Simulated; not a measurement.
# Effective band structure of WSi2 with Al on a Si site

How much of the parent's band structure survives the defect in WSi2 with Al on a Si site? Spin–orbit coupling is left out of the bands throughout.

Main program and level: unnamed code; DFT, PBE, plane-wave PAW, default files, scalar-relativistic.

## Step 1: The host crystal

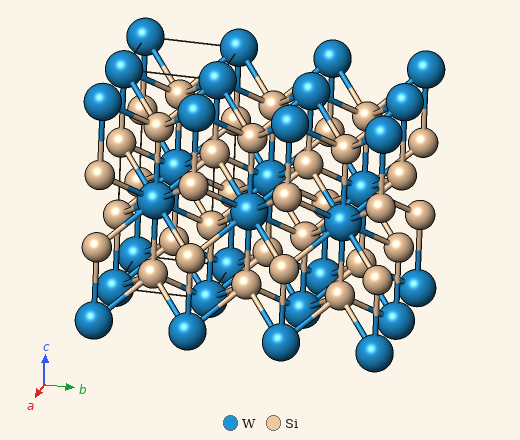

The starting structure, seen slightly off an axis (tungsten blue, silicon light orange). 2×3×1 cells are drawn. This picture shows the conventional cell, with its axes. Some periodic images of atoms are drawn too.

## Step 2: The host crystal

The perfect host is the reference for the supercell.

File input.yaml:

```yaml
crystal:
  lattice:
    - [-1.6069, 1.6069, 3.91495]
    - [1.6069, -1.6069, 3.91495]
    - [1.6069, 1.6069, -3.91495]
  atoms:
    - { symbol: W, position: [0.0, 0.0, 0.0] }
    - { symbol: Si, position: [0.6653, 0.6653, 0.0] }
    - { symbol: Si, position: [0.3347, 0.3347, 0.0] }
kpoints:
  mp_grid: { grid: [10, 10, 10] }
scf:
  occupations: { method: fermi_dirac, width: 0.05 }
  n_extra_bands: 4
hamiltonian:
  xc: pbe
  pseudopotentials: { kind: paw }
output:
  forces: true
  stress: true
```

Command:

```sh
> dft run input.yaml --threads 2 --pin off --max-ram 6144MiB --backend cpu --events-out ev --progress --plain --runs-dir out
```

Numbers of over 12 decimals in the logs are rounded to 6 here.

Output:

```text
scf.n_extra_bands = 4 over 11 filled bands (N_el = 22.0): the run solves 15 bands
Engine: dft, aarch64-unknown-linux-gnu
Pseudopotentials: kind: paw
Pseudopotential: W, paw, valence charge 14, recommended cutoff 420 eV (normal), W.paw
Pseudopotential: Si, paw, valence charge 4, recommended cutoff 420 eV (normal), Si.paw
Functional definition: PBE
  parameter kappa = 0.804
  parameter beta = 0.066725
  exchange = pbe_x(kappa = kappa, mu = beta*pi^2/3)
  correlation = pbe_c(beta = beta)
Crystal: 3 atoms, lattice volume = 40.436 Å³
Basis set: ecut = 420 eV, 793 PW (Γ), exchange–correlation on 64×64×64 points (8 copies of the dense FFT grid, shifted against one another)
Bands: 15, of which v1, the nominal top of the filled ones, is band 11 counted from 1 (10 counted from 0)
Symmetry: 16 space group operations
Space group: I4/mmm (ITA 139), of the structure as read, at distance tolerance 3.4e-5 Å
k-points: 102 of 1000
Non-local potential: W, projectors of the file, l = 0: 3, l = 1: 2, l = 2: 2, l = 3: 1
Non-local potential: Si, projectors of the file, l = 0: 2, l = 1: 2, l = 2: 2
PAW form: soft (Blöchl's): semilocal exchange-correlation on the pseudo side does not see the compensation charge
PAW one-centre angular grid: W, 590 points (default); XC on 64 Gauss nodes
PAW one-centre angular grid: Si, 110 points (default); XC on 64 Gauss nodes
Initial density: superposition of atomic densities (neutral atoms: chi_scale 0, normalization atom), corrected by the library's trained network
Initial wavefunctions: pseudopotential atomic-orbital guess
Functional: x = pbe(κ = 0.804, μ = 0.219515), c = pbe(β = 0.066725)
SCF iter   1: F=—  HF=-11657.453007 eV  |F-HF|=—  |Δ(HF+E_count)|=         —  Δρ=3.33e-3  dr2=1.76e-3  ethr=1.77e-3  ⟨swp⟩=5.4  Hψ=8973  notcnv=0
preconditioner: auto → Kerker (q_TF=auto, 2.465 Å⁻¹)  [metal: Δε(μ)=0.014 eV  Ē_g=8.125 eV  σ=0.050 eV  W_gap=0.07  n_scr=10 (ndim 8)  ℏωp=21.8 eV  f_vac=0.000  D(μ)=0.44/eV (n_scr^D=0)]
SCF iter   2: F=—  HF=-11657.453359 eV  |F-HF|=—  |Δ(HF+E_count)|=   3.52e-4  Δρ=1.90e-3  dr2=6.80e-4  ethr=8.02e-6  ⟨swp⟩=1.1  Hψ=2390  notcnv=0
SCF iter   3: F=—  HF=-11657.453497 eV  |F-HF|=—  |Δ(HF+E_count)|=   1.38e-4  Δρ=2.14e-4  dr2=2.26e-5  ethr=3.09e-6  ⟨swp⟩=2.5  Hψ=2231  notcnv=0
SCF iter   4: F=—  HF=-11657.453502 eV  |F-HF|=—  |Δ(HF+E_count)|=   4.76e-6  Δρ=8.35e-5  dr2=1.79e-6  ethr=1.03e-7  ⟨swp⟩=2.5  Hψ=2156  notcnv=0
SCF iter   5: F=—  HF=-11657.453502 eV  |F-HF|=—  |Δ(HF+E_count)|=   1.22e-7  Δρ=1.31e-5  dr2=1.02e-7  ethr=8.14e-9  ⟨swp⟩=2.0  Hψ=2134  notcnv=0
SCF iter   6: F=-11657.453502 eV  HF=-11657.453502 eV  |F-HF|=1.39e-9  |Δ(HF+E_count)|=   1.18e-8  Δρ=2.57e-6  dr2=3.00e-9  ethr=4.55e-10  ⟨swp⟩=4.0  Hψ=4826  notcnv=0
SCF 1 converged in 6 iterations: F = -11657.453502 eV  dr2 = 3.00e-9
  greatest PAW one-centre occupation: 0.999 electrons in one spin orbital (limit 2), on the W atom at site 0 (counted from 0), in its partial waves of l = 0
SCF converged after 6 iterations
Free energy (F): -11657.453502 eV
Harris-Foulkes:  -11657.453502 eV  (|F-HF|=1.39e-9)
Internal energy: -11657.450184 eV  (E = F + TS)
E sigma→0 (E₀):  -11657.451843 eV
Entropy (-TS):   -0.003318 eV (-1.106 meV/atom)
Fermi energy:    16.747207 eV
--- Per-component energies (eV) ---
  E_band       = -80.160472
  E_kinetic    = 541.601918
  E_local      = -946.609949  (includes V_loc(G=0)·N_el)
  E_nonlocal   = 50.701083
  E_hartree    = 371.776461
  E_xc         = -382.068766
  E_vxc        = -338.778175  (∫ρ·V_xc dr)
  E_paw        = -9588.368239  (= ΣΔE_a)
  E_vpaw       = -130.629586  (= ΣTr[D̂ρ^β])
  E_aug_tail   = -0.000067  (compensation charges beyond the density's cutoff)
  E_ewald      = -1704.482625
  E_smearing   = -0.003318  (= −TS)
  E_closure    = 0.000000  (closes the sum)
  Σ components = -11657.453502   (vs F -11657.453502, Δ=0.00e0)
--- Forces (eV/Å), atoms counted from 1 ---
  atom   1  W      0.00000000     0.00000000     0.00000000
  atom   2  Si    -0.00000000     0.00000000     0.04323269
  atom   3  Si    -0.00000000    -0.00000000    -0.04323269
  max |Σ_I F_I| component: 2.78e-17 eV/Å
--- Stress (GPa, compression-positive) ---
        3.194327      -0.000000      -0.000000
       -0.000000       3.194327      -0.000000
       -0.000000       0.000000       3.510782
  P = ⅓ Tr σ = 3.2998 GPa (32.998 kbar)
```

It took 2.4 s on 2 threads of Arm Neoverse V1, shared host; peak memory 0.35 GiB.

Reading the cycles: dr2 is the Hartree energy of the density residual (eV), the measure of convergence; HF is the Harris–Foulkes estimate of the energy, which meets the free energy F at convergence.

Numbers from this step:

```yaml
free_energy: -11657.4535 eV
energy_at_zero_smearing: -11657.4518 eV
smearing_term_ts: 0.003318 eV
fermi_energy: 16.75 eV
symmetry_operations: 16
pressure: 3.300 GPa
```

At this lattice the functional leaves a pressure of 3.3 GPa, which widens the bands against the functional's own equilibrium.

The run ends at a pressure of 3.30 GPa, with forces up to 0.043 eV/Å.

## Step 3: Relaxing the atoms

System of this step: AlSi15W8. The cell holds 24 atoms: 8 W, 15 Si and 1 Al. Cell: a = 6.428 Å, b = 6.428 Å, c = 7.830 Å, α = 90.0°, β = 90.0°, γ = 90.0°. It derives from Si2W. How the cell was made: dopant; site: Si; dopant: Al. Nearest the centre at fractional (0.250, 0.250, 0.835): Al20 at 0.00 Å, Si12 at 2.59 Å, W3 at 2.62 Å, W1 at 2.62 Å, W5 at 2.62 Å, W2 at 2.62 Å, W4 at 2.62 Å, Si9 at 2.63 Å.

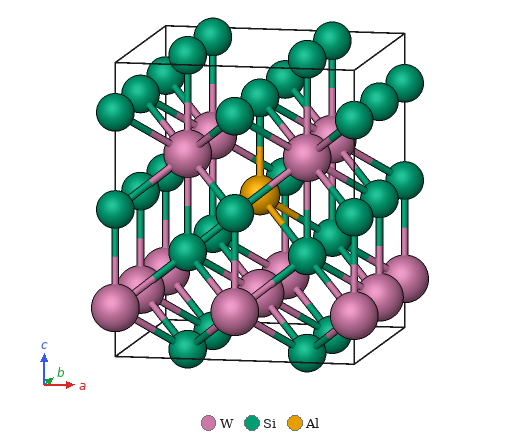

The cell of this step (tungsten pink, silicon teal, aluminium orange). Some periodic images of atoms are drawn too.

Atoms near a foreign or missing neighbour move off the ideal sites, so they are relaxed first.

File input.yaml:

```yaml
crystal:
  lattice:
    - [6.4276, 0.0, 0.0]
    - [0.0, 6.4276, 0.0]
    - [0.0, 0.0, 7.8299]
  atoms:
    - { symbol: W, position: [0.0, 0.0, 0.0] }
    - { symbol: W, position: [0.5, 0.0, 0.0] }
    - { symbol: W, position: [0.0, 0.5, 0.0] }
    - { symbol: W, position: [0.25, 0.25, 0.5] }
    - { symbol: W, position: [0.5, 0.5, 0.0] }
    - { symbol: W, position: [0.75, 0.25, 0.5] }
    - { symbol: W, position: [0.25, 0.75, 0.5] }
    - { symbol: W, position: [0.75, 0.75, 0.5] }
    - { symbol: Si, position: [0.0, 0.0, 0.6653] }
    - { symbol: Si, position: [0.5, 0.0, 0.6653] }
    - { symbol: Si, position: [0.0, 0.5, 0.6653] }
    - { symbol: Si, position: [0.25, 0.25, 0.1653] }
    - { symbol: Si, position: [0.5, 0.5, 0.6653] }
    - { symbol: Si, position: [0.75, 0.25, 0.1653] }
    - { symbol: Si, position: [0.25, 0.75, 0.1653] }
    - { symbol: Si, position: [0.75, 0.75, 0.1653] }
    - { symbol: Si, position: [0.0, 0.0, 0.3347] }
    - { symbol: Si, position: [0.5, 0.0, 0.3347] }
    - { symbol: Si, position: [0.0, 0.5, 0.3347] }
    - { symbol: Al, position: [0.25, 0.25, 0.8347] }
    - { symbol: Si, position: [0.5, 0.5, 0.3347] }
    - { symbol: Si, position: [0.75, 0.25, 0.8347] }
    - { symbol: Si, position: [0.25, 0.75, 0.8347] }
    - { symbol: Si, position: [0.75, 0.75, 0.8347] }
kpoints:
  mp_grid: { grid: [6, 6, 4] }
scf:
  occupations: { method: fermi_dirac, width: 0.05 }
  n_extra_bands: 25
hamiltonian:
  xc: pbe
  pseudopotentials: { kind: paw }
output:
  forces: true
relax:
  f_tol: 0.04
  max_steps: 40
```

Output:

```text
[...]
Crystal: 24 atoms, lattice volume = 323.485 Å³
Basis set: ecut = 420 eV, 6295 PW (Γ), exchange–correlation on 90×90×108 points (8 copies of the dense FFT grid, shifted against one another)
Bands: 113, of which v1, the nominal top of the filled ones, is band 88 counted from 1 (87 counted from 0)
Symmetry: 8 space group operations
[...]
k-points: 30 of 144 (time reversal used)
[...]
SCF iter   1: F=—  HF=-93161.071795 eV  |F-HF|=—  |Δ(HF+E_count)|=         —  Δρ=3.81e-3  dr2=4.44e-2  ethr=1.77e-3  ⟨swp⟩=6.2  Hψ=14519  notcnv=0  defer=82
[...]
SCF iter   6: F=-93161.065430 eV  HF=-93161.065431 eV  |F-HF|=1.39e-7  |Δ(HF+E_count)|=   7.35e-7  Δρ=4.75e-6  dr2=1.82e-7  ethr=1.96e-9  ⟨swp⟩=2.0  Hψ=8034  notcnv=0
SCF 1 converged in 6 iterations: F = -93161.065430 eV  dr2 = 1.82e-7
[...]
relax step   1: F+E_penalty+E_count = -93161.06543043 eV  Δ(F+E_penalty+E_count) = +0.000e0 eV  max|allowed force component| = 8.356e-1 eV/Å  Δτ_max = 0.0000 Å  (6 SCF iters, dr2 threshold 4.00e-5 eV, accepted)
[...]
iter 1 solved again at ethr=2.12e-4 eV; its pass at ethr=3.10e-3 eV (dr2=3.71e-1 eV) is discarded
[...]
SCF iter   6: F=-93161.059746 eV  HF=-93161.059746 eV  |F-HF|=3.47e-8  |Δ(HF+E_count)|=   5.66e-7  Δρ=3.68e-6  dr2=5.88e-8  ethr=1.59e-9  ⟨swp⟩=1.7  Hψ=8102  notcnv=0
SCF 2 converged in 6 iterations: F = -93161.059746 eV  dr2 = 5.88e-8
relax step   2: F+E_penalty+E_count = -93161.05974646 eV  Δ(F+E_penalty+E_count) = +5.684e-3 eV  max|allowed force component| = 7.498e-1 eV/Å  Δτ_max = 0.0752 Å  (6 SCF iters, dr2 threshold 4.36e-5 eV, rejected (line search))
SCF iter   1: F=—  HF=-93161.186343 eV  |F-HF|=—  |Δ(HF+E_count)|=         —  Δρ=3.43e-3  dr2=1.22e-1  ethr=6.82e-4  ⟨swp⟩=4.2  Hψ=6853  notcnv=0  defer=492
[...]
SCF iter   6: F=-93161.163311 eV  HF=-93161.163311 eV  |F-HF|=1.52e-8  |Δ(HF+E_count)|=   1.66e-7  Δρ=2.36e-6  dr2=2.49e-8  ethr=5.71e-11  ⟨swp⟩=4.9  Hψ=10677  notcnv=0
SCF 3 converged in 6 iterations: F = -93161.163311 eV  dr2 = 2.49e-8
relax step   3: F+E_penalty+E_count = -93161.16331128 eV  Δ(F+E_penalty+E_count) = -9.788e-2 eV  max|allowed force component| = 1.343e-1 eV/Å  Δτ_max = 0.0367 Å  (6 SCF iters, accepted)
SCF iter   1: F=—  HF=-93161.166242 eV  |F-HF|=—  |Δ(HF+E_count)|=         —  Δρ=4.77e-4  dr2=1.15e-3  ethr=2.70e-5  ⟨swp⟩=2.2  Hψ=5819  notcnv=0  defer=493
[...]
SCF iter   6: F=-93161.165964 eV  HF=-93161.165964 eV  |F-HF|=3.78e-10  |Δ(HF+E_count)|=   2.97e-9  Δρ=3.03e-7  dr2=5.42e-10  ethr=7.15e-12  ⟨swp⟩=2.0  Hψ=8176  notcnv=0
SCF 4 converged in 6 iterations: F = -93161.165964 eV  dr2 = 5.42e-10
relax step   4: F+E_penalty+E_count = -93161.16596356 eV  Δ(F+E_penalty+E_count) = -2.652e-3 eV  max|allowed force component| = 1.841e-2 eV/Å  Δτ_max = 0.0104 Å  (6 SCF iters, accepted)
SCF converged after 6 iterations
Free energy (F): -93161.165964 eV
[...]
Internal energy: -93161.121939 eV  (E = F + TS)
E sigma→0 (E₀):  -93161.143951 eV
Entropy (-TS):   -0.044024 eV (-1.834 meV/atom)
Fermi energy:    16.351822 eV
[...]
--- Forces (eV/Å), atoms counted from 1 ---
  atom   1  W     -0.00197037    -0.00197037     0.00254690
  atom   2  W      0.00197037    -0.00197037     0.00254690
  atom   3  W     -0.00197037     0.00197037     0.00254690
  atom   4  W     -0.00000000     0.00000000     0.01841127
  atom   5  W      0.00197037     0.00197037     0.00254690
  atom   6  W      0.00000000     0.00000000    -0.00475274
  atom   7  W     -0.00000000     0.00000000    -0.00475274
  atom   8  W     -0.00000000     0.00000000    -0.00690534
  atom   9  Si     0.00507093     0.00507093     0.00067058
  atom  10  Si    -0.00507093     0.00507093     0.00067058
  atom  11  Si     0.00507093    -0.00507093     0.00067058
  atom  12  Si    -0.00000000     0.00000000     0.01077519
  atom  13  Si    -0.00507093    -0.00507093     0.00067058
  atom  14  Si    -0.00000000     0.00000000     0.00291060
  atom  15  Si     0.00000000     0.00000000     0.00291060
  atom  16  Si    -0.00000000     0.00000000     0.00527832
  atom  17  Si    -0.00319455    -0.00319455    -0.00200406
  atom  18  Si     0.00319455    -0.00319455    -0.00200406
  atom  19  Si    -0.00319455     0.00319455    -0.00200406
  atom  20  Al     0.00000000     0.00000000    -0.00574919
  atom  21  Si     0.00319455     0.00319455    -0.00200406
  atom  22  Si     0.00000000     0.00000000    -0.00391349
  atom  23  Si     0.00000000     0.00000000    -0.00391349
  atom  24  Si     0.00000000     0.00000000    -0.01515427
  max |Σ_I F_I| component: 1.60e-6 eV/Å
--- Relaxed structure (4 steps of the walk, 3 accepted, 0 SCFs on fresh bases) ---
  F+E_penalty+E_count = -93161.16596356 eV   max|allowed force component| = 1.841e-2 eV/Å
  atoms:
    - { symbol: W, position: [-0.00319867, -0.00319867, 0.00241384] }
    - { symbol: W, position: [0.503199, -0.00319867, 0.00241384] }
    - { symbol: W, position: [-0.00319867, 0.503199, 0.00241384] }
    - { symbol: W, position: [0.250000, 0.250000, 0.494590] }
    - { symbol: W, position: [0.503199, 0.503199, 0.00241384] }
    - { symbol: W, position: [0.750000, 0.250000, 0.500015] }
    - { symbol: W, position: [0.250000, 0.750000, 0.500015] }
    - { symbol: W, position: [0.750000, 0.750000, 0.500940] }
    - { symbol: Si, position: [0.000677623, 0.000677623, 0.665985] }
    - { symbol: Si, position: [0.499322, 0.000677623, 0.665985] }
    - { symbol: Si, position: [0.000677623, 0.499322, 0.665985] }
    - { symbol: Si, position: [0.250000, 0.250000, 0.161316] }
    - { symbol: Si, position: [0.499322, 0.499322, 0.665985] }
    - { symbol: Si, position: [0.750000, 0.250000, 0.166949] }
    - { symbol: Si, position: [0.250000, 0.750000, 0.166949] }
    - { symbol: Si, position: [0.750000, 0.750000, 0.166755] }
    - { symbol: Si, position: [8.862477674553863e-5, 8.862477674553864e-5, 0.333740] }
    - { symbol: Si, position: [0.499911, 8.862477674553864e-5, 0.333740] }
    - { symbol: Si, position: [8.862477674553863e-5, 0.499911, 0.333740] }
    - { symbol: Al, position: [0.250000, 0.250000, 0.831075] }
    - { symbol: Si, position: [0.499911, 0.499911, 0.333740] }
    - { symbol: Si, position: [0.750000, 0.250000, 0.834755] }
    - { symbol: Si, position: [0.250000, 0.750000, 0.834755] }
    - { symbol: Si, position: [0.750000, 0.750000, 0.833333] }
```

The job ended after 2.7 min (2 threads; peak memory 1.2 GiB; 5.4 min of CPU time).

This run has no spin polarisation although its electron count is odd.

Relaxation path:

| step | energy less that of the first step (eV) | largest force component (eV/Å) |
| --- | --- | --- |
| 1 | 0.0000 | 0.8356 |
| 2 | 0.0057 | 0.7498 |
| 3 | -0.0979 | 0.1343 |
| 4 | -0.1005 | 0.0184 |

Relaxation step 2 was tried and not accepted.

The run keeps the 8 symmetry operations that it works with, so distortions that break them were not tested.

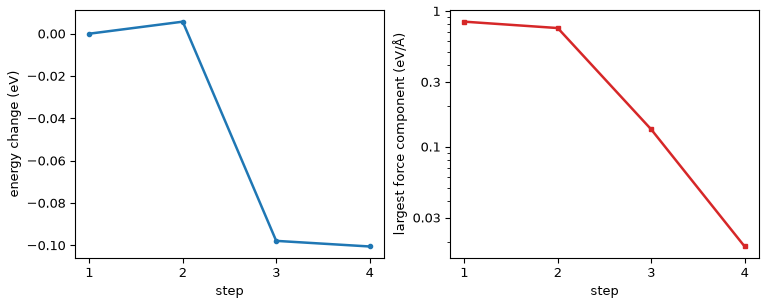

Energy and largest force along the relaxation.

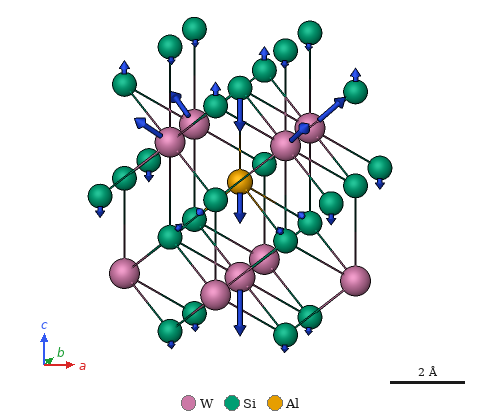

Displacements in the relaxation near the centre, exaggerated; the longest in the cell stands for 0.04 Å.

The atoms that moved most (Å):

| atom | dx | dy | dz | length |
| --- | --- | --- | --- | --- |
| W4 | 0.000 | 0.000 | -0.042 | 0.042 |
| W1 | -0.021 | -0.021 | 0.019 | 0.035 |
| W2 | 0.021 | -0.021 | 0.019 | 0.035 |
| W3 | -0.021 | 0.021 | 0.019 | 0.035 |
| W5 | 0.021 | 0.021 | 0.019 | 0.035 |
| Si12 | 0.000 | 0.000 | -0.031 | 0.031 |
| Al20 | 0.000 | 0.000 | -0.028 | 0.028 |
| Si14 | 0.000 | 0.000 | 0.013 | 0.013 |

This step gave:

```yaml
free_energy: -93161.1660 eV
energy_at_zero_smearing: -93161.1440 eV
smearing_term_ts: 0.04402 eV
fermi_energy: 16.35 eV
symmetry_operations: 8
```

The relaxation ends 4.2 meV an atom lower, with a largest force component of 0.018 eV/Å.

[end of part 1 of 2]

[Logs are printed without paths, hosts, clocks, repeated set-up lines and the standing remarks that a program may print on its own settings, such as how far it seeks lower states.]

[Hosts, paths, dates, database ids (printed as entryN), source tags and the programs' standing remarks are cut or masked in the printed files.]

[Maps of the electrostatic potential energy from the program leave out the sawtooth potential of an applied field or a dipole correction, so their vacuum need not be flat; work functions include it.]
